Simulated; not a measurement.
# Ga vacancy in Ga₂O₃: how the atoms around it move

A Ga vacancy in Ga₂O₃, a crystal with space group R3̄c: neutral, in a supercell of 79 atoms whose total spin moment was set to 3 μB. The atoms were relaxed with PBE.

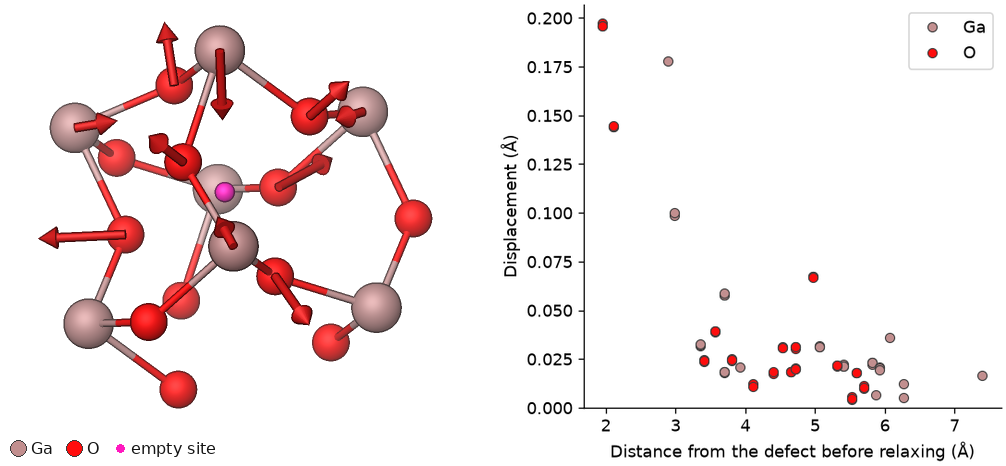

Left: the surroundings of the defect before relaxing, with arrows 8 times as long as the displacements. Right: how far each atom moves.

The nearest neighbours of the empty site are six O. Their distance from it grows from 2.03 to 2.19 Å on average. The largest displacement is 0.20 Å; beyond 5.1 Å, half the shortest distance between a defect and its periodic image, no atom moves by more than 0.04 Å.

Cost of the run (relaxation of atoms, PBE, spin-polarised, Ga31O48, 79 atoms, k-mesh 1×1×1, cutoff 420 eV): 4.6 min of wall time on 4 threads of Arm Neoverse V1, shared host.
